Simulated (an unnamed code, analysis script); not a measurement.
# Cs2CoO2: magnetic anisotropy by several levels

Wanted: the easy axis, the anisotropy energy and the orbital moments of Cs2CoO2, with the cost of each level.

Calculated with the unnamed code; PBEsol with U = 3.5 eV on Co d (ortho-atomic projectors), PAW set soft_1 (files made for PBE).

## (1) The structure

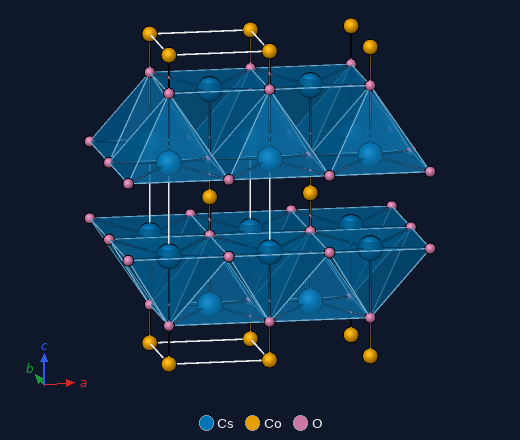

The cell as given, slightly off an axis (caesium blue, cobalt orange, oxygen pink). 2×1×1 cells are drawn. This picture shows the conventional cell, with its axes. Some periodic images of atoms are drawn too.

The cell was made by swapping elements in a known structure type, so the compound is hypothetical in this form.

## (2) The collinear state

A collinear run comes first: it shows whether moments survive, and how large they are.

Contents of input.yaml:

```yaml
crystal:
  lattice:
    - [-2.203668, 2.203668, 6.796158]
    - [2.203668, -2.203668, 6.796158]
    - [2.203668, 2.203668, -6.796158]
  atoms:
    - { symbol: Cs, position: [0.34920921, 0.34920921, 0.0] }
    - { symbol: Cs, position: [0.65079079, 0.65079079, 0.0] }
    - { symbol: Co, position: [0.0, 0.0, 0.0], spin: 3.0 }
    - { symbol: O, position: [0.12434534, 0.12434534, 0.0] }
    - { symbol: O, position: [0.87565466, 0.87565466, 0.0] }
magnetization:
  spin_polarized: true
kpoints:
  mp_grid: { grid: [5, 5, 5] }
hamiltonian:
  xc: pbesol
  hubbard:
    projectors: ortho-atomic
    sites: [{ species: Co, l: d, u_eff: 3.5 }]
  pseudopotentials: { kind: paw, paw: { folder: soft_1 }, xc_functional: pbe }
scf:
  occupations: { method: fermi_dirac, width: 0.05 }
  max_iter: 120
  convergence: { dr2_threshold: 1.0e-08 }
```

Launch:

```console
$ dft run input.yaml --threads 4 --pin off --max-ram 8192MiB --backend cpu --events-out ev --progress --plain --runs-dir out
```

Numbers of over 12 decimals in the logs are rounded to 6 here.

Log:

```text
basis.fft_grid_basis auto: the FFT boxes are laid along the combinations [[1, 0, 1], [0, 1, 1], [0, 0, 1]] of the cell's own vectors, 4.407, 4.407 and 7.477 Å long. The dense box has 30×30×50 points. Along the cell's own vectors, as sized, it would have 50×50×50, 2.78 times as many. Of the 16 symmetry operations that the crystal satisfies within crystal.symmetry.tolerance (time reversal apart; of a slab, those that k [...]
Engine: dft, aarch64-unknown-linux-gnu
Pseudopotentials: kind: paw
Pseudopotential: Cs, paw, valence charge 9, recommended cutoff 420 eV (normal), soft_1/Cs.paw
Pseudopotential: Co, paw, valence charge 17, recommended cutoff 420 eV (normal), soft_1/Co.paw
Pseudopotential: O, paw, valence charge 6, recommended cutoff 420 eV (normal), soft_1/O.paw
Functional definition: PBEsol
  exchange = pbesol_x
  correlation = pbesol_c
Crystal: 5 atoms, lattice volume = 132.013 Å³
Basis set: ecut = 420 eV, 2623 PW (Γ), FFT grids on a1+a3, a2+a3, a3
Bands: 30, of which v1, the nominal top of the filled ones, is band 24 counted from 1 (23 counted from 0)
Symmetry: 16 space group operations
Space group: I4/mmm (ITA 139), of the structure as read, at distance tolerance 5.1e-5 Å
Magnetic group: BNS 139.531 (UNI 1191), of the structure as read, at distance tolerance 5.1e-5 Å
k-points: 18 of 125
Non-local potential: Cs, projectors of the file, l = 0: 3, l = 1: 2, l = 2: 2, l = 3: 2
Non-local potential: Co, projectors of the file, l = 0: 3, l = 1: 2, l = 2: 3, l = 3: 1
Non-local potential: O, projectors of the file, l = 0: 2, l = 1: 2, l = 2: 1
PAW form: soft (Blöchl's): semilocal exchange-correlation on the pseudo side does not see the compensation charge
PAW frozen core: Cs, regenerated for the run's functional, and the local potential with it (the file was generated under x = pbe(κ = 0.804, μ = 0.219515), c = pbe(β = 0.066725))
PAW frozen core: Co, regenerated for the run's functional, and the local potential with it (the file was generated under x = pbe(κ = 0.804, μ = 0.219515), c = pbe(β = 0.066725))
PAW frozen core: O, regenerated for the run's functional, and the local potential with it (the file was generated under x = pbe(κ = 0.804, μ = 0.219515), c = pbe(β = 0.066725))
PAW one-centre angular grid: Cs, 194 points (default); XC on 64 Gauss nodes
PAW one-centre angular grid: Co, 590 points (default); XC on 64 Gauss nodes
PAW one-centre angular grid: O, 110 points (default); XC on 64 Gauss nodes
Initial density: superposition of atomic densities (chi_scale 0.1, normalization cell, long waves kept (reshape's long-wave potential 0.05 eV rms))
Starting moments: Σ|m| = 3 μB on 1 of 5 sites
Initial wavefunctions: pseudopotential atomic-orbital guess
Functional: x = pbesol(κ = 0.804, μ = 0.123457), c = pbesol(β = 0.046)
SCF iter   1: F=—  HF=-17385.237069 eV  |F-HF|=—  |Δ(HF+E_count)|=         —  Δρ=4.40e-2 (↑3.24e-2 ↓4.40e-2)  dr2=6.89e0  dr2_m=1.83e-1  M=2.973 μB ∫|m|=3.175 μB  β_m=0.30  ethr=3.10e-3  ⟨swp⟩=7.3  Hψ=4871  notcnv=0
preconditioner: auto → Kerker (q_TF=auto, 2.297 Å⁻¹)  [metal: Δε(μ)=0.022 eV  Ē_g=9.503 eV  σ=0.050 eV  W_gap=0.11  n_scr=32 (ndim 8)  ℏωp=19.1 eV  f_vac=0.001  D(μ)=5.32/eV (n_scr^D=32)]
spin=Collinear: Kerker preconditioning applied to the charge; magnetization (m = ρ↑ − ρ↓) channel mixes plain (no charge-response kernel on spin).
SCF iter   2: F=—  HF=-17384.435105 eV  |F-HF|=—  |Δ(HF+E_count)|=   8.02e-1  Δρ=2.30e-2 (↑1.19e-2 ↓2.30e-2)  dr2=1.50e0  dr2_m=1.40e-1  M=3.000 μB ∫|m|=3.196 μB  β_m=0.30  ethr=3.10e-3  ⟨swp⟩=2.9  Hψ=2232  notcnv=0  defer=56
SCF iter   3: F=—  HF=-17384.658192 eV  |F-HF|=—  |Δ(HF+E_count)|=   2.23e-1  Δρ=1.38e-2 (↑9.69e-3 ↓1.38e-2)  dr2=6.70e-1  dr2_m=8.97e-2  M=3.000 μB ∫|m|=3.218 μB  β_m=0.30  ethr=3.10e-3  ⟨swp⟩=2.2  Hψ=1370  notcnv=0  defer=56
SCF iter   4: F=—  HF=-17384.817204 eV  |F-HF|=—  |Δ(HF+E_count)|=   1.59e-1  Δρ=1.08e-2 (↑8.87e-3 ↓1.08e-2)  dr2=1.34e-1  dr2_m=8.96e-2  M=3.000 μB ∫|m|=3.226 μB  β_m=0.30  ethr=1.42e-3  ⟨swp⟩=4.0  Hψ=2285  notcnv=0  defer=57
SCF iter   5: F=—  HF=-17384.998692 eV  |F-HF|=—  |Δ(HF+E_count)|=   1.81e-1  Δρ=7.61e-3 (↑7.61e-3 ↓7.03e-3)  dr2=5.81e-2  dr2_m=5.16e-2  M=3.000 μB ∫|m|=3.238 μB  β_m=1.00  ethr=2.84e-4  ⟨swp⟩=2.4  Hψ=2131  notcnv=0  defer=58
SCF iter   6: F=—  HF=-17385.119869 eV  |F-HF|=—  |Δ(HF+E_count)|=   1.21e-1  Δρ=3.46e-3 (↑2.70e-3 ↓3.46e-3)  dr2=2.38e-2  dr2_m=4.59e-3  M=3.000 μB ∫|m|=3.259 μB  β_m=0.30  ethr=1.24e-4  ⟨swp⟩=2.4  Hψ=1795  notcnv=0  defer=58
SCF iter   7: F=—  HF=-17385.183879 eV  |F-HF|=—  |Δ(HF+E_count)|=   6.40e-2  Δρ=2.60e-3 (↑2.60e-3 ↓1.15e-3)  dr2=8.81e-3  dr2_m=2.37e-3  M=3.000 μB ∫|m|=3.252 μB  β_m=0.30  ethr=5.06e-5  ⟨swp⟩=2.5  Hψ=2076  notcnv=0  defer=59
SCF iter   8: F=—  HF=-17385.215690 eV  |F-HF|=—  |Δ(HF+E_count)|=   3.18e-2  Δρ=2.10e-3 (↑1.75e-3 ↓2.10e-3)  dr2=3.56e-3  dr2_m=3.41e-3  M=3.000 μB ∫|m|=3.242 μB  β_m=0.30  ethr=1.87e-5  ⟨swp⟩=2.1  Hψ=1773  notcnv=0  defer=59
SCF iter   9: F=—  HF=-17385.233265 eV  |F-HF|=—  |Δ(HF+E_count)|=   1.76e-2  Δρ=1.70e-3 (↑1.21e-3 ↓1.70e-3)  dr2=7.18e-4  dr2_m=2.39e-3  M=3.000 μB ∫|m|=3.236 μB  β_m=0.30  ethr=7.57e-6  ⟨swp⟩=2.0  Hψ=2085  notcnv=0  defer=58
SCF iter  10: F=—  HF=-17385.243027 eV  |F-HF|=—  |Δ(HF+E_count)|=   9.76e-3  Δρ=1.27e-3 (↑1.27e-3 ↓1.11e-3)  dr2=4.25e-4  dr2_m=1.58e-3  M=3.000 μB ∫|m|=3.232 μB  β_m=0.30  ethr=1.53e-6  ⟨swp⟩=2.0  Hψ=1959  notcnv=0  defer=58
[...]
spin-set hold released at iteration 10 (site moments contracting): the magnetisation degrees of freedom join the quasi-Newton model from the next iteration; the mixer history was flushed
[...]
SCF iter  16: F=—  HF=-17385.254630 eV  |F-HF|=—  |Δ(HF+E_count)|=   7.29e-8  Δρ=2.71e-5 (↑1.52e-5 ↓2.71e-5)  dr2=8.09e-6  dr2_m=7.69e-8  M=3.000 μB ∫|m|=3.208 μB  β_m=0.92  ethr=5.13e-8  ⟨swp⟩=1.3  Hψ=1084  notcnv=0  defer=57
SCF iter  17: F=—  HF=-17385.254630 eV  |F-HF|=—  |Δ(HF+E_count)|=   3.45e-7  Δρ=2.77e-5 (↑1.56e-5 ↓2.77e-5)  dr2=2.08e-6  dr2_m=8.70e-8  M=3.000 μB ∫|m|=3.208 μB  β_m=0.96  ethr=1.72e-8  ⟨swp⟩=2.1  Hψ=1514  notcnv=0  defer=57
SCF iter  18: F=—  HF=-17385.254630 eV  |F-HF|=—  |Δ(HF+E_count)|=   1.73e-7  Δρ=7.20e-6 (↑2.45e-6 ↓7.20e-6)  dr2=1.50e-7  dr2_m=1.04e-8  M=3.000 μB ∫|m|=3.208 μB  β_m=0.98  ethr=4.42e-9  ⟨swp⟩=2.0  Hψ=1365  notcnv=0  defer=57
SCF iter  19: F=—  HF=-17385.254630 eV  |F-HF|=—  |Δ(HF+E_count)|=   6.91e-9  Δρ=2.22e-6 (↑1.65e-6 ↓2.22e-6)  dr2=2.46e-8  dr2_m=4.20e-10  M=3.000 μB ∫|m|=3.208 μB  β_m=0.99  ethr=3.20e-10  ⟨swp⟩=2.5  Hψ=1588  notcnv=0  defer=57
SCF iter  20: F=-17385.254630 eV  HF=-17385.254630 eV  |F-HF|=1.46e-10  |Δ(HF+E_count)|=   2.54e-9  Δρ=4.68e-7 (↑2.71e-7 ↓4.68e-7)  dr2=1.17e-9  dr2_m=6.65e-11  M=3.000 μB ∫|m|=3.208 μB  ethr=2.13e-11  ⟨swp⟩=2.5  Hψ=2104  notcnv=0
SCF 1 converged in 20 iterations: F = -17385.254630 eV  dr2 = 1.17e-9
  greatest PAW one-centre occupation: 1.001 electrons in one spin orbital (limit 2), on the Co atom at site 2 (counted from 0), in its partial waves of l = 1
Symmetry: 8 space group operations
k-points: 21 of 125
Initial density: read from a saved state, or passed on in memory by an earlier SCF of this step, an earlier step, the calling program or the single point that the run made first
Starting moments: Σ|m| = 3 μB on 1 of 5 sites; this step starts from the density that it was given
Initial wavefunctions: those read from a saved state, or passed on in memory by an earlier step or the calling program
iter 1 solved again at ethr=2.44e-12 eV; its pass at ethr=2.13e-6 eV (dr2=1.15e-9 eV) is discarded
SCF iter   1: F=—  HF=-17385.254630 eV  |F-HF|=—  |Δ(HF+E_count)|=         —  Δρ=4.68e-7 (↑2.69e-7 ↓4.68e-7)  dr2=1.14e-9  dr2_m=6.71e-11  M=3.000 μB ∫|m|=3.208 μB  ethr=2.44e-12  ⟨swp⟩=1.0  Hψ=6690  notcnv=0
preconditioner: auto → Resta (q_TF=auto, 2.297 Å⁻¹)  ε∞=4.6  [insulator: Δε(μ)=1.753 eV  Ē_g=10.061 eV  σ=0.050 eV  W_gap=1.00  n_scr=32 (ndim 8)  ℏωp=19.1 eV  f_vac=0.035  D(μ)=0.00/eV (n_scr^D=0)  ε∞_Penn≈4.6]
spin=Collinear: Resta preconditioning applied to the charge; magnetization (m = ρ↑ − ρ↓) channel mixes plain (no charge-response kernel on spin).
SCF iter   2: F=—  HF=-17385.254625 eV  |F-HF|=—  |Δ(HF+E_count)|=   5.06e-6  Δρ=1.10e-5 (↑1.10e-5 ↓8.65e-6)  dr2=9.80e-8  dr2_m=7.48e-8  M=3.000 μB ∫|m|=3.208 μB  ethr=2.13e-6  ⟨swp⟩=1.0  Hψ=4661  notcnv=0
SCF iter   3: F=—  HF=-17385.254630 eV  |F-HF|=—  |Δ(HF+E_count)|=   5.06e-6  Δρ=1.83e-6 (↑6.21e-7 ↓1.83e-6)  dr2=7.89e-9  dr2_m=5.05e-10  M=3.000 μB ∫|m|=3.208 μB  ethr=2.13e-11  ⟨swp⟩=1.0  Hψ=2688  notcnv=0
SCF iter   4: F=-17385.254630 eV  HF=-17385.254630 eV  |F-HF|=1.53e-10  |Δ(HF+E_count)|=  2.07e-10  Δρ=2.46e-7 (↑1.11e-7 ↓2.46e-7)  dr2=1.76e-10  dr2_m=6.86e-12  M=3.000 μB ∫|m|=3.208 μB  ethr=2.13e-11  ⟨swp⟩=1.0  Hψ=2688  notcnv=0
an SCF along what the orbitals of the run's state read of its open shells (or to have them read: on a GPU, or by another smearing), with 8 of the crystal's symmetry operations given up (21 k-points in place of 18), reached no lower state that the run goes on to. This is no proof of a minimum
SCF converged after 20 iterations
Magnetization: 3.0000 μB (25.0000 up, 22.0000 down)
Absolute magnetization: 3.2064 μB (∫|ρ↑−ρ↓|, with the PAW one-centre terms)
Spin contamination: 0.0235 ħ² per cell (⟨S²⟩ above its minimum at these occupations)
Per-site moments (μB) at R_I (Å): [(4.174161942840997e-5, 1.260774), (4.174161942839189e-5, 1.260774), (2.144019, 0.697183), (0.221908, 0.697183), (0.221908, 0.697183)]
Free energy (F): -17385.254630 eV
Harris-Foulkes:  -17385.254630 eV  (|F-HF|=1.46e-10)
Internal energy: -17385.254630 eV  (E = F + TS)
E sigma→0 (E₀):  -17385.254630 eV
Fermi energy:    6.189329 eV
--- Per-component energies (eV) ---
  E_band       = -575.853112
  E_kinetic    = 907.438999
  E_local      = -6307.201346  (includes V_loc(G=0)·N_el)
  E_nonlocal   = 585.035382
  E_hartree    = 2730.772683
  E_xc         = -587.776580
  E_vxc        = -572.790554  (∫ρ·V_xc dr)
  E_hubbard    = 1.343673  (on-site DFT+U / exact-exchange correction)
  E_vhub       = -9.995265  (the Hubbard potential's part of the band-sum identity)
  E_paw        = -11798.523815  (= ΣΔE_a)
  E_vpaw       = -639.887676  (= ΣTr[D̂ρ^β])
  E_aug_tail   = 0.001482  (compensation charges beyond the density's cutoff)
  E_ewald      = -2916.892433
  E_core_change = 0.547323  (= ΣΔE_core)
  E_smearing   = -0.000000  (= −TS)
  E_closure    = -0.000000  (closes the sum)
  Σ components = -17385.254630   (vs F -17385.254630, Δ=0.00e0)
Occupation matrices written to <dir>
```

Elapsed: 14 s, on 4 threads of Arm Neoverse V1, shared host; peak memory 0.71 GiB.

The column dr2 measures how far the density is from self-consistency, as an energy; F and HF (Harris–Foulkes) agree once it is small.

Spin moment in the atom's sphere by atom:

```csv
atom,spin moment in the atom's sphere (μB)
Cs1,0.00
Cs2,0.00
Co3,2.14
O4,0.22
O5,0.22
```

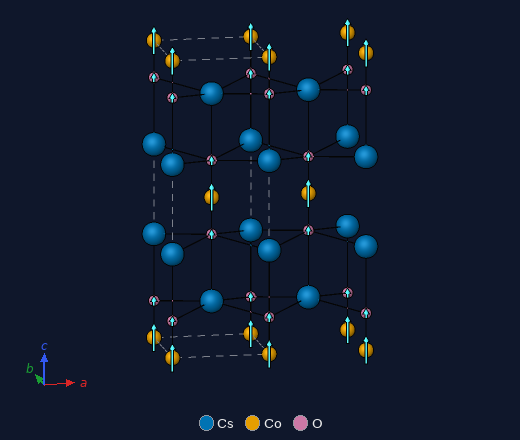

Spin moment in the atom's sphere as arrows, the longest 2.14 μB. Up and down stand for the sign. Arrows give size and sign along the axis of quantisation, drawn up and down the page. Each arrow also spans its atom, so small moments look longer than they are. 2×1×1 conventional cells are drawn. Some periodic images of atoms are drawn too.

Tables count atoms from 1; parts of the log count from 0.

The run ends ferromagnetic, with a net moment of 3 μB a cell. With one Co atom carrying the moment, parallel order of its images is forced by the cell, not found.

The folder named start holds the saved collinear state.

## (3) Moments along [001], mesh 3×3×3

Spin–orbit coupling ties the moments to the lattice. One self-consistent run is made for each direction, alike in all else, and the energies are subtracted.

Contents of input.yaml:

```yaml
crystal:
  lattice:
    - [-2.203668, 2.203668, 6.796158]
    - [2.203668, -2.203668, 6.796158]
    - [2.203668, 2.203668, -6.796158]
  atoms:
    - { symbol: Cs, position: [0.34920921, 0.34920921, 0.0] }
    - { symbol: Cs, position: [0.65079079, 0.65079079, 0.0] }
    - { symbol: Co, position: [0.0, 0.0, 0.0], spin: 2.14, spin_axis: [0.0, 0.0, 1.0] }
    - { symbol: O, position: [0.12434534, 0.12434534, 0.0] }
    - { symbol: O, position: [0.87565466, 0.87565466, 0.0] }
kpoints:
  mp_grid: { grid: [3, 3, 3] }
hamiltonian:
  xc: pbesol
  hubbard:
    projectors: ortho-atomic
    sites: [{ species: Co, l: d, u_eff: 3.5 }]
  pseudopotentials: { kind: paw_fr, paw: { folder: soft_1 }, xc_functional: pbe }
scf:
  occupations: { method: fermi_dirac, width: 0.05 }
  max_iter: 120
  convergence: { dr2_threshold: 1.0e-08 }
basis:
  ecutwfc: 420.0
magnetization:
  noncollinear: true
  spin_orbit: true
output:
  hubbard: { sites: [{ species: Co, l: d }] }
```

Launch:

```console
$ dft run input.yaml --threads 1 --pin off --max-ram 2048MiB --backend cpu --events-out ev --progress --plain --runs-dir out
```

Log:

```text
[...]
Crystal: 5 atoms, lattice volume = 132.013 Å³
Basis set: ecut = 420 eV, 2623 PW (Γ), FFT grids on a1+a3, a2+a3, a3
Bands: 58, of which v1, the nominal top of the filled ones, is band 47 counted from 1 (46 counted from 0)
Symmetry: 8 space group operations + 8 with time reversal
[...]
k-points: 6 of 27
Projection manifold: j_resolved (fully-relativistic pseudo-atomic orbitals)
[...]
Starting moments: Σ|m| = 2.14 μB on 1 of 5 sites
[...]
SCF iter   1: F=—  HF=-17394.264405 eV  |F-HF|=—  |Δ(HF+E_count)|=         —  Δρ=1.11e-1  dr2=1.46e1  dr2_m=9.46e-1  ethr=3.10e-3  |M|=1.07e0 ∫|m|=1.54e0 μB  |m|>n=0.0e0 m-floor=0.0e0 τ_xc=5.2e-16 mc-row=0.0e0  β_m=0.30  ⟨swp⟩=9.8  Hψ=1929  notcnv=0  defer=1
[...]
spin=Noncollinear: Resta preconditioning applied to the charge; magnetization (m_x, m_y, m_z) channels mix plain (no charge-response kernel on spin).
SCF iter   2: F=—  HF=-17393.593947 eV  |F-HF|=—  |Δ(HF+E_count)|=   6.70e-1  Δρ=8.44e-2  dr2=9.49e0  dr2_m=2.15e0  ethr=3.10e-3  |M|=2.99e0 ∫|m|=3.20e0 μB  |m|>n=0.0e0 m-floor=0.0e0 τ_xc=3.4e-4 mc-row=0.0e0  β_m=1.00  ⟨swp⟩=3.0  Hψ=788  notcnv=0  defer=21
[...]
spin=Noncollinear: Kerker preconditioning applied to the charge; magnetization (m_x, m_y, m_z) channels mix plain (no charge-response kernel on spin).
SCF iter   3: F=—  HF=-17392.707216 eV  |F-HF|=—  |Δ(HF+E_count)|=   8.87e-1  Δρ=2.24e-2  dr2=1.43e0  dr2_m=6.29e-2  ethr=3.10e-3  |M|=2.99e0 ∫|m|=3.15e0 μB  |m|>n=0.0e0 m-floor=0.0e0 τ_xc=6.0e-4 mc-row=0.0e0  β_m=0.30  ⟨swp⟩=3.3  Hψ=773  notcnv=0  defer=21
[...]
SCF iter  30: F=-17393.852144 eV  HF=-17393.852144 eV  |F-HF|=8.73e-11  |Δ(HF+E_count)|=   9.66e-8  Δρ=6.93e-7  dr2=1.80e-9  dr2_m=1.05e-10  ethr=2.13e-11  |M|=2.99e0 ∫|m|=3.20e0 μB  |m|>n=0.0e0 m-floor=0.0e0 τ_xc=6.7e-3 mc-row=0.0e0  ⟨swp⟩=11.3  Hψ=1502  notcnv=0
at 1 of the mixer's solves, the last at iteration 20, it left a direction of its history that read negative out of its fit and stepped the other way along it
SCF 1 converged in 30 iterations: F = -17393.852144 eV  dr2 = 1.80e-9
[...]
SCF converged after 30 iterations
Magnetization: |M| = 2.9897 μB,  M = (-0.0000, +0.0000, +2.9897) μB
Absolute magnetization: 3.1980 μB (∫|m|, with the PAW one-centre terms)
  site 0: m = (+0.0000, +0.0000, +0.0000) μB, |m| = 0.0000 μB  (R = 1.26 Å)
  site 1: m = (+0.0000, +0.0000, +0.0000) μB, |m| = 0.0000 μB  (R = 1.26 Å)
  site 2: m = (-0.0000, -0.0000, +2.1358) μB, |m| = 2.1358 μB  (R = 0.70 Å)
  site 3: m = (+0.0000, +0.0000, +0.2217) μB, |m| = 0.2217 μB  (R = 0.70 Å)
  site 4: m = (+0.0000, +0.0000, +0.2217) μB, |m| = 0.2217 μB  (R = 0.70 Å)
Free energy (F): -17393.852144 eV
[...]
Internal energy: -17393.852144 eV  (E = F + TS)
E sigma→0 (E₀):  -17393.852144 eV
Fermi energy:    6.141717 eV
[...]
--- Hubbard shell moments (per corrected site; Tr N, ν in electrons; μ in μ_B) ---
  shell 0: Tr N=7.2478  μ_S=(+0.0000, +0.0000, +2.4264)  μ_L=(+0.0000, -0.0000, +0.3091)  μ=(+0.0000, -0.0000, +2.7355)  ν=0.0804 along (+0.000, +0.000, +1.000)
--- Band table (eV; the first three rows and the last of 6) ---
  k-point 0: bands = [... 43 lower, 4.1907, 4.6315, 5.0840, 5.1581, 7.0744, 7.6512, 7.7589, 8.1414, ... 7 higher]
  k-point 1: bands = [... 43 lower, 4.1944, 4.8154, 5.0966, 5.1831, 7.3861, 7.5726, 7.6862, 8.7180, ... 7 higher]
  k-point 2: bands = [... 43 lower, 3.9697, 4.7309, 4.7891, 4.8626, 7.2786, 7.4725, 7.6062, 8.7675, ... 7 higher]
  k-point 5: bands = [... 43 lower, 3.9098, 4.6245, 4.7030, 4.8093, 7.2670, 7.4763, 7.6026, 9.2721, ... 7 higher]
Occupation matrices written to <dir>
--- Occupation matrices: 1 shell (run DFT+U table (ortho-atomic); ε = 2.27e-3) ---
  Co2 d_3D: site group D4h (4/mmm)
  Co2 d_3D spinor Tr n = 7.2478  λ = 0.005 0.320 0.328 0.761 0.851 0.993 0.996 0.996 0.998 0.999  [x2-y2 0.99 E3/2g(1.00) | xz 0.50 E3/2g(1.00) | xz 0.50 E1/2g(1.00) | z2 1.00 E1/2g(1.00) | z2 1.00 E1/2g(1.00) | xy 0.99 E3/2g(1.00) | 4× x2-y2 0.25 E3/2g(0.75)]
  Tr n, λ and their labels are of the run-group-symmetrised matrices; stabiliser: 16 of 32 elements of G0×{1,Θ} (closed), max defect 3.2e-15 at τ = 4.8e-4
```

Elapsed: 56 s, on 1 thread; peak memory 0.65 GiB.

It ends ferromagnetic, with 2.14 μB on the largest site. The orbital moment of Co no. 3 has a size of 0.31 μB.

Orbital moment of the d or f shell by atom:

```csv
atom,x (μB),y (μB),z (μB),size
Co3,0.000,0.000,0.309,0.309
```

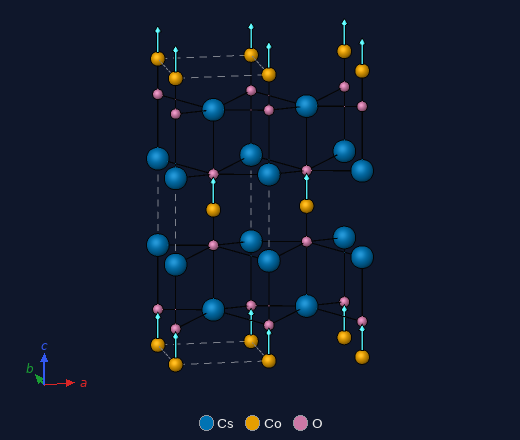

Orbital moment of the d or f shell as arrows, the longest 0.309 μB. 2×1×1 conventional cells are drawn. Some periodic images of atoms are drawn too.

(Part 1 of 2 ends here.)

[Logs and program files are shortened in this print: banners, set-up blocks, solver, clock and traceback lines can be left out without a mark of their own.]

[Logs are printed without paths, hosts, clocks, repeated set-up lines and the standing remarks that a program may print on its own settings, such as how far it seeks lower states.]

[Hosts, paths, dates, database ids (printed as entryN), source tags and the programs' standing remarks are cut or masked in the printed files.]
